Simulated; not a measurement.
# HgSe: convergence and level of theory in optics, part 2 of 2

Settings are changed, step by step, from a base run on HgSe.

DFT, PBE, plane-wave PAW, default files, scalar-relativistic, independent-particle optical response without local fields.

So far. Step 5 (Volume, +4 %): The conductivity's main peak above 1 eV goes from 6.68 to 6.64 eV, the Drude plasma energy along the first axis goes from 0.604 to 0.614 eV and the centre of weight of the strongest loss peak goes from 14.7 to 14.4 eV, at about the same cost. Step 6 (Sum at the mesh points, shifted, 11×11×11): The Drude plasma energy along the first axis goes from 0.604 to 0.561 eV and the centre of weight of the strongest loss peak goes from 14.7 to 14.8 eV, in 35 % of the base run's time.

**7. All-electron LAPW**

An all-electron basis checks the pseudopotential approximation; it sums at mesh points, without interpolation.

This step: DFT, PBE, all-electron LAPW, scalar-relativistic, independent-particle optical response without local fields.

Input file input.yaml:

```yaml
crystal:
  lattice:
    - [0.0, 3.039, 3.039]
    - [3.039, 0.0, 3.039]
    - [3.039, 3.039, 0.0]
  atoms:
    - { symbol: Hg, position: [0.0, 0.0, 0.0] }
    - { symbol: Se, position: [0.75, 0.75, 0.75] }
kpoints:
  mp_grid: { grid: [8, 8, 8] }
scf:
  occupations: { method: fermi_dirac, width: 0.1 }
hamiltonian:
  xc: pbe
  pseudopotentials: { kind: all_electron, lapw: {} }
output:
  optics:
    e_range: [0, 20]
    de: 0.05
    sigma: 0.1
    drude_damping: 0.1
    nscf_kmesh: { grid: [15, 15, 15] }
    bands: { spectra_wanted_up_to: 20 }
```

On the command line:

```
$ dft run input.yaml --threads 2 --pin off --max-ram 5120MiB --backend cpu --events-out ev --progress --plain --runs-dir out
```

Numbers of over 12 decimals in the logs are rounded to 6 here.

The log of the run:

```text
[...]
Crystal: 2 atoms, lattice volume = 56.133 Å³
Basis set: ecut = 322.846462539704 eV, 725 PW (Γ), exchange–correlation at level 2
Bands: 41, of which v1, the nominal top of the filled ones, is band 34 counted from 1 (33 counted from 0)
[...]
k-points: 29 of 512 (time reversal used)
[...]
SCF 1 converged in 10 iterations: F = -599955.876847 eV  dr2 = 5.37e-13
[...]
SCF converged after 10 iterations
Free energy (F): -599955.876847 eV
[...]
Fermi energy:    10.658661 eV
[...]
(head of the table of spectra)
# intraband_term = drude
# n_periodic_directions = 3
[...]
# f_sum_interband_n_eff(xx yy zz) = 21.949557 21.949557 21.949557
# fermi_ev = 10.676672
# fermi_mp_grid = 15 15 15
# fermi_mp_shift = 0 0 0
# occupation_method = fermi_dirac
# smearing_width_ev = 1e-1
# intraband_participation_number = 28.912277 of 3375 mesh points
# intraband_mesh_spread = 2.595305
# drude_damping_ev = 1e-1
[...]
# drude_plasma_energy_ev(xx yy zz) = 0.571759 0.571759 0.571759
[...]
# f_sum_intraband_n_eff(xx yy zz) = 0.013309 0.013309 0.013309
# f_sum_n_eff(xx yy zz) = 21.963062 21.963062 21.963062 of n_electrons = 68.000000
# n_bands = 74
# n_bands_set_by = photon_energy
# valid_up_to_ev = 38.214419
```

Elapsed: 2.8 min, on 2 threads of Arm Neoverse N1, shared host; peak memory 0.62 GiB.

This step gave:

```
Drude plasma energy, first axis : 0.5718 eV
bands summed                    : 74
spectra valid up to             : 38.21 eV
electrons in the f-sum          : 21.96
```

The sum runs over mesh points 0.12 Å⁻¹ apart with no interpolation, so peaks are partly noise of the mesh, and the Drude plasma energy, a sum over the Fermi surface, isn't converged.

The runs together. Table of Im ε by photon energy; read off at these points:

```
photon energy (eV)  base run  all-electron LAPW
               2.0      9.19               11.0
               2.4      9.58               12.6
               4.0      5.01               3.45
               5.1      11.5               10.8
               6.0      5.11               5.16
               6.6      9.56               8.25
               8.0      4.17               5.04
              10.0      2.03               2.01
              12.0      1.13               1.09
              14.0     0.834              0.835
              16.0     0.738              0.798
              18.0     0.883              0.894
              20.0     0.595              0.594
              22.0     0.450                  -
              24.0     0.443                  -
              26.0     0.547                  -
              28.0     0.489                  -
              30.0     0.531                  -
```

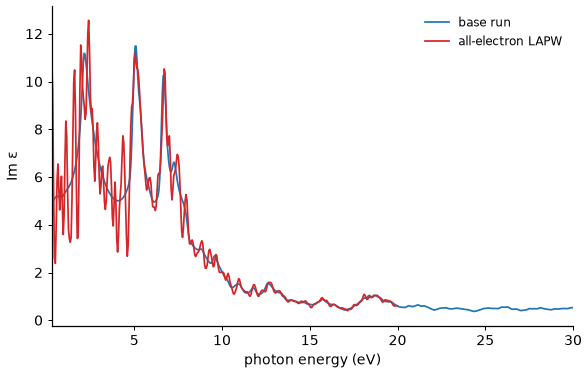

Im ε, plotted against photon energy.

The Drude plasma energy along the first axis goes from 0.604 to 0.572 eV, in 55 % of the base run's time. Part of this change is the error of a sum at mesh points without interpolation, not the method.

**8. The ladder**

Missteps, static runs and runs along another axis are left out of this table.

Times are for 2 threads of Arm Neoverse N1, shared host. Results by setting:

```
no.                                                          run  Drude plasma energy, first axis (eV)     time  memory (GiB)
  1                                                     spectrum                                0.6036  5.1 min           1.2
  2                                          spin-orbit coupling                                0.5802   24 min           1.6
  3                                                 volume, +4 %                                0.6136  5.1 min           1.3
  4  sum at the mesh points, shifted, 11×11×11 (k not converged)                                0.5614  1.8 min          0.79
  5                          all-electron LAPW (k not converged)                                0.5718  2.8 min          0.62
```

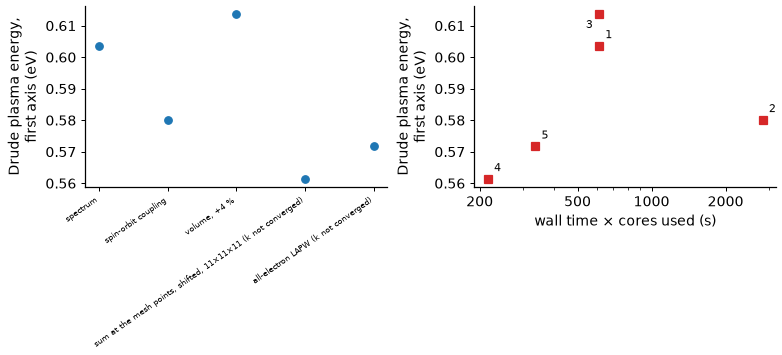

The series as plots; the last panel sets the first result against cost, with the runs numbered as in the table.

**9. What came out**

| Property | Result |
| --- | --- |
| main peak of the optical conductivity above 1 eV, first axis | 6.68 eV |
| Drude plasma energy, first axis | 0.604 eV |
| centre of weight of the strongest loss peak in the window, first axis | 14.7 eV |

**Reading.** The Drude plasma energy along the first axis, missteps apart, moves most in “sum at the mesh points, shifted, 11×11×11” (-7 %), “all-electron LAPW” (-5 %, partly through the sum over k) and “spin-orbit coupling” (-4 %). Along x the bare Drude plasma energy is 0.6 eV; Re ε first rises through zero at 0.11 eV, far lower, because interband transitions screen the carriers. Im ε is 19 there, so the loss peak at that energy is weak. Across the runs of step 8 the Drude plasma energy, first axis runs from 0.561 eV (sum at the mesh points, shifted, 11×11×11 (k not converged)) to 0.614 eV (volume, +4 %), while the wall time spans a factor of 13. In the base run ε includes the program's bounded estimate of what the bands above those summed add. The carriers' damping of 0.1 eV is typed, not computed; at 0.8 eV the carriers give 1 % of Im ε along the first axis; the rest comes from the sum over bands, which at low energy also holds close bands and the noise of the mesh. Spin-orbit coupling is left out of the base run although heavy atoms are present. Bands touch or overlap by little at this level, so the carriers are few and their weight hangs on smearing, mesh and functional. The Fermi-Dirac width of 0.1 eV acts as an electron temperature of 1200 K in the carriers' term. Besides steps told in other documents, this task had 1 step that the program refused or didn't finish; those not told in a step above aren't shown.

[Logs are printed without paths, hosts, clocks, repeated set-up lines and the standing remarks that a program may print on its own settings, such as how far it seeks lower states.]

[Hosts, paths, dates, database ids (printed as entryN), source tags and the programs' standing remarks are cut or masked in the printed files.]
